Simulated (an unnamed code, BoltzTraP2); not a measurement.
**MgO: band edges, effective masses and transport**

Wanted: the gap, valleys, effective masses and constant-relaxation-time transport of MgO.

Calculated with the unnamed code; DFT PBEsol, scalar-relativistic, plane waves, PAW.

## 1. Starting point

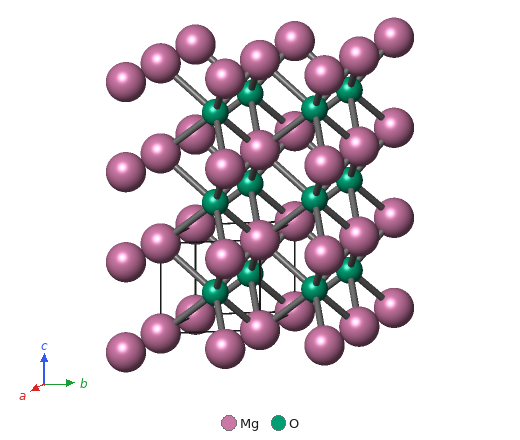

The cell as given, slightly off an axis (magnesium pink, oxygen teal). 2×2×3 cells are drawn. Bonds to atoms that aren't drawn are left out. Some periodic images of atoms are drawn too.

## 2. A first look on a coarse mesh

A coarse mesh with broad smearing shows cheaply whether there is a gap and how far the cell is from rest. The later settings follow from it.

input.yaml

```yaml
crystal:
  lattice:
    - [2.938021, 0.0, 0.0]
    - [-1.46901, 2.544401, 0.0]
    - [0.0, 0.0, 2.67968]
  atoms:
    - { symbol: Mg, position: [0.0, 0.0, 0.0] }
    - { symbol: O, position: [0.333333, 0.666667, 0.5] }
kpoints:
  mp_grid: { grid: [9, 9, 6] }
hamiltonian:
  xc: pbesol
scf:
  occupations: { method: gaussian, width: 0.1 }
output:
  forces: true
  stress: true
  eigenvalues: true
```

Run with:

```console
dft run input.yaml --threads 2 --pin off --max-ram 5120MiB --backend cpu --events-out ev --progress --plain --runs-dir out
```

Numbers of over 12 decimals in the logs are rounded to 6 here.

Output:

```text
Warning: the atoms were moved onto the symmetric positions of the space group found under crystal.symmetry.tolerance 1.0e-5 (fractional; no operation is sought that the atoms, as they stand in a round, miss by more than twice it, and no atom is moved by as much as it), and the run uses the moved positions. Before a round's move an operation carried an atom to 1.47e-6 Å from where it should land, the largest such dist [...]
Engine: dft, aarch64-unknown-linux-gnu
Pseudopotentials: kind: paw
Pseudopotential: Mg, paw, valence charge 10, recommended cutoff 420 eV (normal), Mg.paw
Pseudopotential: O, paw, valence charge 6, recommended cutoff 420 eV (normal), O.paw
Functional definition: PBEsol
  exchange = pbesol_x
  correlation = pbesol_c
Crystal: 2 atoms, lattice volume = 20.032 Å³
Basis set: ecut = 420 eV, 393 PW (Γ), exchange–correlation on 40×40×36 points (8 copies of the dense FFT grid, shifted against one another)
Bands: 12, of which v1, the nominal top of the filled ones, is band 8 counted from 1 (7 counted from 0)
Symmetry: 12 space group operations
Space group: P-6m2 (ITA 187), of the structure as read, at distance tolerance 2.7e-5 Å
k-points: 48 of 486 (time reversal used)
Non-local potential: Mg, projectors of the file, l = 0: 3, l = 1: 2, l = 2: 1
Non-local potential: O, projectors of the file, l = 0: 2, l = 1: 2, l = 2: 1
PAW form: soft (Blöchl's): semilocal exchange-correlation on the pseudo side does not see the compensation charge
PAW frozen core: Mg, regenerated for the run's functional, and the local potential with it (the file was generated under x = pbe(κ = 0.804, μ = 0.219515), c = pbe(β = 0.066725))
PAW frozen core: O, regenerated for the run's functional, and the local potential with it (the file was generated under x = pbe(κ = 0.804, μ = 0.219515), c = pbe(β = 0.066725))
PAW one-centre angular grid: Mg, 110 points (default); XC on 64 Gauss nodes
PAW one-centre angular grid: O, 110 points (default); XC on 64 Gauss nodes
Initial density: superposition of atomic densities (neutral atoms: chi_scale 0, normalization atom), corrected by the library's trained network
Initial wavefunctions: pseudopotential atomic-orbital guess
Functional: x = pbesol(κ = 0.804, μ = 0.123457), c = pbesol(β = 0.046)
SCF iter   1: F=—  HF=-2475.191786 eV  |F-HF|=—  |Δ(HF+E_count)|=         —  Δρ=1.54e-2  dr2=4.02e-2  ethr=1.77e-3  ⟨swp⟩=5.0  Hψ=3382  notcnv=0
preconditioner: auto → none  [insulator: Δε(μ)=2.752 eV  Ē_g=17.400 eV  σ=0.100 eV  W_gap=1.00  n_scr=8 (ndim 8)  ℏωp=23.5 eV  f_vac=0.000  D(μ)=0.00/eV (n_scr^D=0)  ε∞_Penn≈2.8]
SCF iter   2: F=—  HF=-2475.181295 eV  |F-HF|=—  |Δ(HF+E_count)|=   1.05e-2  Δρ=4.43e-3  dr2=4.20e-3  ethr=2.51e-4  ⟨swp⟩=1.8  Hψ=1033  notcnv=0
SCF iter   3: F=—  HF=-2475.180235 eV  |F-HF|=—  |Δ(HF+E_count)|=   1.06e-3  Δρ=6.69e-4  dr2=5.70e-5  ethr=2.62e-5  ⟨swp⟩=2.0  Hψ=680  notcnv=0
SCF iter   4: F=—  HF=-2475.180210 eV  |F-HF|=—  |Δ(HF+E_count)|=   2.43e-5  Δρ=5.59e-5  dr2=4.72e-7  ethr=3.56e-7  ⟨swp⟩=2.1  Hψ=733  notcnv=0
iter 5 did not close the SCF: its close was put off for the readings that it lacked (scf_convergence_deferred on its scf_iter line)
SCF iter   5: F=-2475.180210 eV  HF=-2475.180210 eV  |F-HF|=2.03e-9  |Δ(HF+E_count)|=   6.71e-8  Δρ=5.71e-6  dr2=2.39e-9  ethr=2.95e-9  ⟨swp⟩=2.1  Hψ=744  notcnv=0
SCF iter   6: F=-2475.180210 eV  HF=-2475.180210 eV  |F-HF|=6.00e-11  |Δ(HF+E_count)|=   3.24e-9  Δρ=6.94e-7  dr2=2.98e-11  ethr=1.49e-11  ⟨swp⟩=1.9  Hψ=1833  notcnv=0
SCF 1 converged in 6 iterations: F = -2475.180210 eV  dr2 = 2.98e-11
  greatest PAW one-centre occupation: 1.000 electrons in one spin orbital (limit 2), on the Mg atom at site 0 (counted from 0), in its partial waves of l = 0
SCF converged after 6 iterations
Free energy (F): -2475.180210 eV
Harris-Foulkes:  -2475.180210 eV  (|F-HF|=6.00e-11)
Internal energy: -2475.180210 eV  (E = F + TS)
E sigma→0 (E₀):  -2475.180210 eV
Fermi energy:    9.262904 eV
--- Per-component energies (eV) ---
  E_band       = -305.818398
  E_kinetic    = 253.501100
  E_local      = -1658.196247  (includes V_loc(G=0)·N_el)
  E_nonlocal   = 143.777319
  E_hartree    = 574.937657
  E_xc         = -103.391465
  E_vxc        = -133.192723  (∫ρ·V_xc dr)
  E_paw        = -433.129362  (= ΣΔE_a)
  E_vpaw       = -61.585436  (= ΣTr[D̂ρ^β])
  E_aug_tail   = 0.002428  (compensation charges beyond the density's cutoff)
  E_ewald      = -1252.775792
  E_core_change = 0.094150  (= ΣΔE_core)
  E_smearing   = -0.000000  (= −TS)
  E_closure    = 0.000000  (closes the sum)
  Σ components = -2475.180210   (vs F -2475.180210, Δ=0.00e0)
--- Forces (eV/Å), atoms counted from 1 ---
  atom   1  Mg    -0.00000000    -0.00000000     0.00000000
  atom   2  O      0.00000000     0.00000000     0.00000000
  max |Σ_I F_I| component: 7.17e-17 eV/Å
--- Stress (GPa, compression-positive) ---
       -3.821593       0.000000       0.000000
        0.000000      -3.821593       0.000000
        0.000000       0.000000      -3.971919
  P = ⅓ Tr σ = -3.8717 GPa (-38.717 kbar)
--- Band table (eV; the first three rows and the last of 48) ---
  k-point 0: bands = [... 4 lower, -9.5647, 7.1945, 7.1945, 7.3961, 10.7224, 19.5260, 23.2707, 23.2707]
  k-point 1: bands = [... 4 lower, -9.3170, 5.6721, 7.3156, 7.3156, 12.0405, 19.6416, 23.6262, 23.6262]
  k-point 2: bands = [... 4 lower, -8.7597, 3.3743, 7.5702, 7.5702, 14.0454, 18.5769, 24.5881, 24.5881]
  k-point 47: bands = [... 4 lower, -7.6433, 4.2678, 5.2890, 5.3072, 14.0216, 18.2288, 21.1193, 22.3816]
```

The job ended after 0.66 s (2 threads of Arm Neoverse V2, shared host; peak memory 0.25 GiB; 1.2 s of CPU time).

A gap read on the k-mesh alone can miss the band edges.

This step gave:

```yaml
free_energy: -2475.1802 eV
pressure: -3.872 GPa
energy_per_atom: -1237.5901 eV
volume_per_atom: 10.02 Å³
vbm_k: 0.3333, 0.3333, 0
cbm_k: 0, 0, 0
gap_on_the_ground_state_mesh: 2.921 eV
direct_gap_on_the_ground_state_mesh: 3.326 eV
```

The cell starts stretched (-3.9 GPa), and the mesh shows a gap of 2.92 eV.

## 3. Relaxation

Gaps and masses hang on the geometry, which is therefore relaxed at this level first.

input.yaml, the sections that differ from step 2:

```yaml
kpoints:
  mp_grid: { grid: [9, 9, 8] }
scf:
  occupations: { method: gaussian, width: 0.02 }
output:
  forces: true
  stress: true
  eigenvalues: true
  write_density: true
  write_potential: true
  elf: true
  volumetric_format: npy
relax:
  adjacent_minimum: "off"
  f_tol: 0.005
  max_steps: 80
  cell: { stress_tol: 0.05 }
# crystal, hamiltonian: as in step 2
```

Output:

```text
[...]
Crystal: 2 atoms, lattice volume = 20.032 Å³
Basis set: ecut = 420 eV, 393 PW (Γ), exchange–correlation on 40×40×36 points (8 copies of the dense FFT grid, shifted against one another)
Bands: 12, of which v1, the nominal top of the filled ones, is band 8 counted from 1 (7 counted from 0)
Symmetry: 12 space group operations
[...]
k-points: 60 of 648 (time reversal used)
[...]
SCF iter   1: F=—  HF=-2475.191838 eV  |F-HF|=—  |Δ(HF+E_count)|=         —  Δρ=1.54e-2  dr2=4.02e-2  ethr=1.77e-3  ⟨swp⟩=6.0  Hψ=4196  notcnv=0
[...]
SCF iter   6: F=-2475.180847 eV  HF=-2475.180847 eV  |F-HF|=5.50e-11  |Δ(HF+E_count)|=   1.02e-9  Δρ=1.30e-6  dr2=1.23e-10  ethr=1.32e-11  ⟨swp⟩=5.0  Hψ=3572  notcnv=0
SCF 1 converged in 6 iterations: F = -2475.180847 eV  dr2 = 1.23e-10
[...]
relax step   1: F+E_penalty+E_count = -2475.18084716 eV  Δ(F+E_penalty+E_count) = +0.000e0 eV  max|allowed force component| = 2.891e-17 eV/Å  Δτ_max = 0.0000 Å  P = -3.867 GPa  Ω = 20.032 Å³  (6 SCF iters, dr2 threshold 1.00e-7 eV, accepted)
Crystal: 2 atoms, lattice volume = 19.771 Å³
[...]
iter 1 solved again at ethr=1.43e-6 eV; its pass at ethr=3.10e-3 eV (dr2=2.30e-4 eV) is discarded
[...]
SCF iter   6: F=-2475.186516 eV  HF=-2475.186516 eV  |F-HF|=4.55e-13  |Δ(HF+E_count)|=  5.82e-11  Δρ=1.07e-7  dr2=5.85e-13  ethr=1.00e-12  ⟨swp⟩=3.9  Hψ=3210  notcnv=0
SCF 2 converged in 6 iterations: F = -2475.186516 eV  dr2 = 5.85e-13
relax step   2: F+E_penalty+E_count = -2475.18651612 eV  Δ(F+E_penalty+E_count) = -5.669e-3 eV  max|allowed force component| = 3.816e-17 eV/Å  Δτ_max = 0.0000 Å  P = -2.104 GPa  Ω = 19.771 Å³  energy of the carried Pulay correction = +1.032e-3 eV  (6 SCF iters, dr2 threshold 2.00e-7 eV, accepted)
Crystal: 2 atoms, lattice volume = 19.465 Å³
[...]
SCF iter   6: F=-2475.189562 eV  HF=-2475.189562 eV  |F-HF|=9.09e-13  |Δ(HF+E_count)|=  4.23e-11  Δρ=1.29e-7  dr2=1.66e-12  ethr=1.00e-12  ⟨swp⟩=4.1  Hψ=3248  notcnv=0
SCF 3 converged in 6 iterations: F = -2475.189562 eV  dr2 = 1.66e-12
relax step   3: F+E_penalty+E_count = -2475.18956151 eV  Δ(F+E_penalty+E_count) = -3.045e-3 eV  max|allowed force component| = 1.821e-17 eV/Å  Δτ_max = 0.0000 Å  P = +0.298 GPa  Ω = 19.465 Å³  energy of the carried Pulay correction = +2.265e-3 eV  (6 SCF iters, dr2 threshold 2.00e-7 eV, accepted)
[...]
relax step   4: F+E_penalty+E_count = -2475.18958214 eV  Δ(F+E_penalty+E_count) = -2.062e-5 eV  max|allowed force component| = 8.558e-17 eV/Å  Δτ_max = 0.0000 Å  P = +0.018 GPa  Ω = 19.493 Å³  energy of the carried Pulay correction = +2.148e-3 eV  (6 SCF iters, dr2 threshold 2.00e-7 eV, accepted)
[...]
relax step   5: F+E_penalty+E_count = -2475.18957206 eV  Δ(F+E_penalty+E_count) = +1.007e-5 eV  max|allowed force component| = 2.862e-17 eV/Å  Δτ_max = 0.0000 Å  P = +0.001 GPa  Ω = 19.496 Å³  energy of the carried Pulay correction = +2.136e-3 eV  (6 SCF iters, accepted)
[...]
relax step   6: F+E_penalty+E_count = -2475.18777231 eV  Δ(F+E_penalty+E_count) = +1.800e-3 eV  max|allowed force component| = 3.845e-17 eV/Å  Δτ_max = 0.0000 Å  P = -0.181 GPa  Ω = 19.496 Å³  stress off target by 1.86e-1 GPa  SCF on the basis re-selected at this cell (its energy is not comparable with the rows above)  (6 SCF iters)
[...]
relax step   7: F+E_penalty+E_count = -2475.18787921 eV  Δ(F+E_penalty+E_count) = -1.069e-4 eV  max|allowed force component| = 1.908e-17 eV/Å  Δτ_max = 0.0000 Å  P = -0.002 GPa  Ω = 19.473 Å³  energy of the carried Pulay correction = +9.335e-5 eV  (6 SCF iters, accepted)
[...]
SCF iter   8: F=-2475.187791 eV  HF=-2475.187791 eV  |F-HF|=9.09e-13  |Δ(HF+E_count)|=  9.09e-13  Δρ=1.13e-10  dr2=8.34e-19  ethr=1.00e-12  ⟨swp⟩=1.9  Hψ=1746  notcnv=0
SCF 8 converged in 8 iterations: F = -2475.187791 eV  dr2 = 8.34e-19
relax step   8: F+E_penalty+E_count = -2475.18779081 eV  Δ(F+E_penalty+E_count) = +8.840e-5 eV  max|allowed force component| = 5.725e-17 eV/Å  Δτ_max = 0.0000 Å  P = -0.007 GPa  Ω = 19.473 Å³  stress off target by 7.00e-3 GPa  SCF on the basis re-selected at this cell (its energy is not comparable with the rows above)  (8 SCF iters)
[...]
SCF converged after 8 iterations
Free energy (F): -2475.187791 eV
[...]
Internal energy: -2475.187791 eV  (E = F + TS)
E sigma→0 (E₀):  -2475.187791 eV
Fermi energy:    9.708209 eV
[...]
--- Stress (GPa, compression-positive) ---
       -0.007004       0.000000       0.000000
        0.000000      -0.007004       0.000000
        0.000000       0.000000      -0.006158
  P = ⅓ Tr σ = -0.0067 GPa (-0.067 kbar)
--- Band table (eV; the first three rows and the last of 60) ---
  k-point 0: bands = [... 4 lower, -9.3668, 7.5293, 7.5293, 7.7233, 11.2789, 19.9589, 23.8756, 23.8756]
  k-point 1: bands = [... 4 lower, -9.2170, 6.6007, 7.6016, 7.6016, 12.1326, 20.1189, 24.0725, 24.0725]
  k-point 2: bands = [... 4 lower, -8.8267, 4.7050, 7.7814, 7.7814, 13.5791, 19.8743, 24.6377, 24.6377]
  k-point 59: bands = [... 4 lower, -7.3408, 4.5142, 5.5552, 5.5691, 14.4304, 18.8570, 21.7944, 22.9688]
--- Relaxed structure (6 steps of the walk, 6 accepted, 2 SCFs on fresh bases) ---
  F+E_penalty+E_count = -2475.18779081 eV   max|allowed force component| = 5.725e-17 eV/Å   (the final SCF, on the basis selected at the relaxed cell)
  cell:  # Å, volume = 19.4727 Å³
    - [2.908939, -2.8581764140774733e-7, 0.0]
    - [-1.454469, 2.519215, 0.0]
    - [0.0, 0.0, 2.657208]
  atoms:
    - { symbol: Mg, position: [-1.8503699430566208e-17, -1.8503725900345813e-17, 0.0] }
    - { symbol: O, position: [0.333333, 0.666667, 0.5] }
```

The job ended after 7.5 s (2 threads; peak memory 0.28 GiB; 14 s of CPU time).

Step by step:

| step | energy less that of the first step (eV) | largest force component (eV/Å) | pressure (GPa) | volume (Å³) |
| --- | --- | --- | --- | --- |
| 1 | 0.0000 | 0.0000 | -3.87 | 20.03 |
| 2 | -0.0057 | 0.0000 | -2.10 | 19.77 |
| 3 | -0.0087 | 0.0000 | 0.30 | 19.46 |
| 4 | -0.0087 | 0.0000 | 0.02 | 19.49 |
| 5 | -0.0087 | 0.0000 | 0.00 | 19.50 |
| 6* | -0.0069 | 0.0000 | -0.18 | 19.50 |
| 7 | -0.0070 | 0.0000 | 0.00 | 19.47 |
| 8* | -0.0069 | 0.0000 | -0.01 | 19.47 |

Relaxation steps marked * repeat the geometry before them on a plane-wave basis chosen anew for their cell, so energy and pressure can jump there.

Forces are held to the 12 operations that the run works with; a distortion that breaks them can't arise in this run.

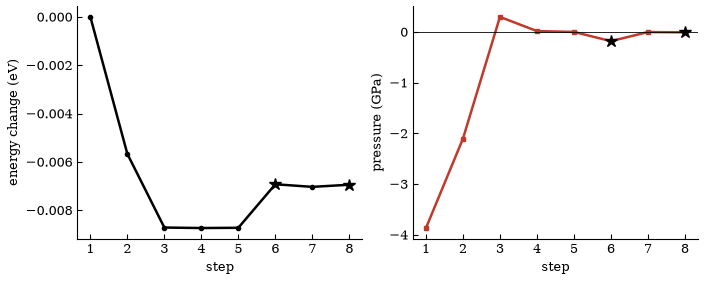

Energy and pressure along the relaxation. Stars mark steps on a basis chosen anew.

| conventional cell, symmetrised | before | after | change |
| --- | --- | --- | --- |
| a (Å) | 2.938 | 2.909 | -1.0 % |
| b (Å) | 2.938 | 2.909 | -1.0 % |
| c (Å) | 2.680 | 2.657 | -0.8 % |
| volume (Å³/atom) | 10.02 | 9.74 | -2.8 % |

The relaxed structure:

```
Mg O
1.0
     2.90894    0.00000    0.00000
    -1.45447    2.51921    0.00000
     0.00000    0.00000    2.65721
Mg O
1 1
Direct
  0.00000 0.00000 0.00000
  0.33333 0.66667 0.50000
```

This step gave:

```yaml
free_energy: -2475.1878 eV
pressure: -0.006722 GPa
energy_per_atom: -1237.5939 eV
volume_per_atom: 9.736 Å³
gap_on_the_ground_state_mesh: 3.141 eV
direct_gap_on_the_ground_state_mesh: 3.556 eV
```

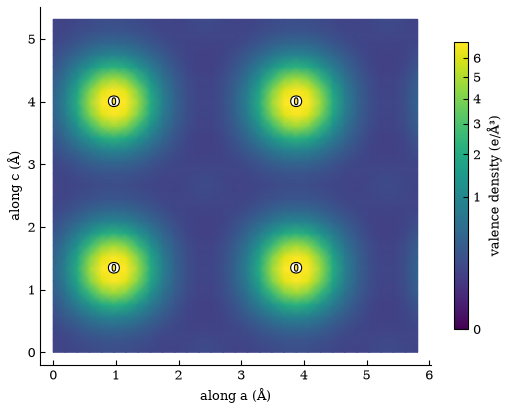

Valence density in the ac plane at fractional y = 0.667, with atoms of O within 0.2 Å of it. It is the smooth field of the valence electrons, not physical close to the nuclei. The colour scale is stretched toward low values.

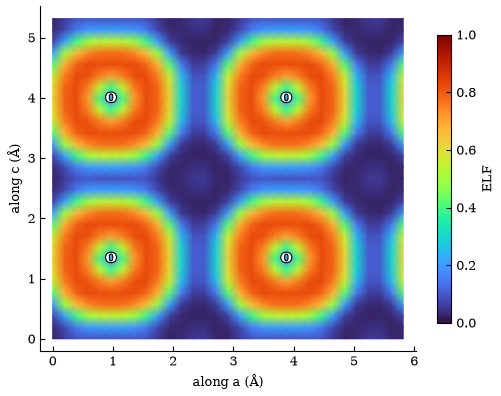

ELF in the ac plane at fractional y = 0.667, with atoms of O within 0.2 Å of it. It is the smooth field of the valence electrons, not physical close to the nuclei.

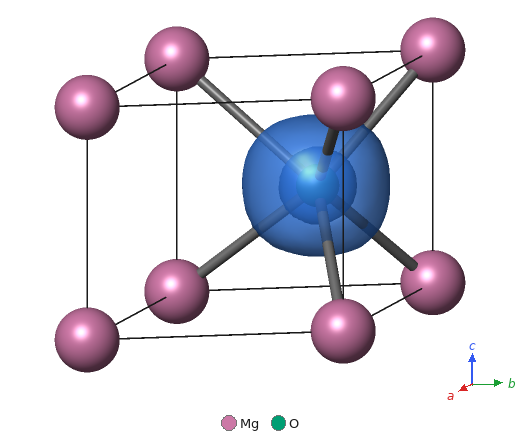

Surface of ELF = 0.76. Bonds to atoms that aren't drawn are left out.

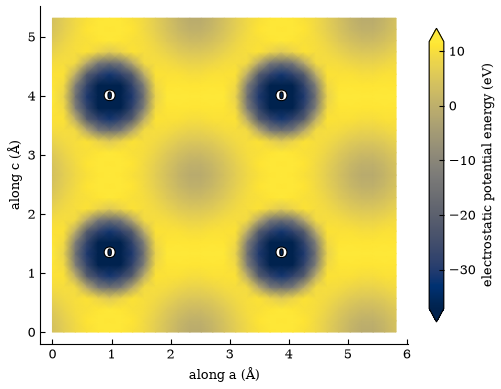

Electrostatic potential energy in the ac plane at fractional y = 0.667, with atoms of O within 0.2 Å of it. With pseudopotentials it is smooth inside the atoms' cores, unlike the true potential.

## 4. Tight relaxation

The runs that follow take small differences, which need a base closer to rest than an ordinary relaxation gives.

input.yaml

```yaml
crystal:
  lattice:
    - [2.9089386676, -2.858e-07, 0.0]
    - [-1.4544690863, 2.5192149271, 0.0]
    - [0.0, 0.0, 2.6572080787]
  atoms:
    - { symbol: Mg, position: [0.0, 0.0, 0.0] }
    - { symbol: O, position: [0.3333333333, 0.6666666667, 0.5] }
kpoints:
  mp_grid: { grid: [9, 9, 8] }
hamiltonian:
  xc: pbesol
scf:
  occupations: { method: fixed }
output:
  forces: true
  stress: true
  eigenvalues: true
relax:
  adjacent_minimum: "off"
  f_tol: 0.001
  max_steps: 60
  cell: { stress_tol: 0.01 }
```

Output:

```text
[...]
Crystal: 2 atoms, lattice volume = 19.473 Å³
Basis set: ecut = 420 eV, 393 PW (Γ), exchange–correlation on 40×40×36 points (8 copies of the dense FFT grid, shifted against one another)
Bands: 12, of which v1, the nominal top of the filled ones, is band 8 counted from 1 (7 counted from 0)
Symmetry: 12 space group operations
[...]
k-points: 60 of 648 (time reversal used)
[...]
k-point 59: bands = [... 4 lower, -7.3408, 4.5142, 5.5552, 5.5691, 14.4304, 18.8570, 21.7944, 22.9688]
--- Relaxed structure (1 steps of the walk, 1 accepted, 1 SCFs on fresh bases) ---
[...]
cell:  # Å, volume = 19.4727 Å³
    - [2.908939, -2.8579419172418747e-7, 0.0]
    - [-1.454469, 2.519215, 0.0]
    - [0.0, 0.0, 2.6572080787]
  atoms:
    - { symbol: Mg, position: [0.0, -3.700743415524894e-17, 0.0] }
    - { symbol: O, position: [0.333333, 0.666667, 0.500000] }
[key lines of the parts left out:]
SCF converged after 5 iterations
Free energy (F): -2475.187791 eV
Fermi energy:    8.137430 eV
P = ⅓ Tr σ = -0.0067 GPa (-0.067 kbar)
```

Run time: 1.9 s. Hardware: 2 threads; peak memory 0.27 GiB; 3.6 s of CPU time.

Little changed from the start: no atom moved by 0.005 Å and no cell edge by 0.1 %.

(Continued in part 2 of 3.)

[Launcher and loader lines and one remark on files are left out of these logs.]

[Logs are printed without paths, hosts, clocks, repeated set-up lines and the standing remarks that a program may print on its own settings, such as how far it seeks lower states.]

[Hosts, paths, dates, database ids (printed as entryN), source tags and the programs' standing remarks are cut or masked in the printed files.]
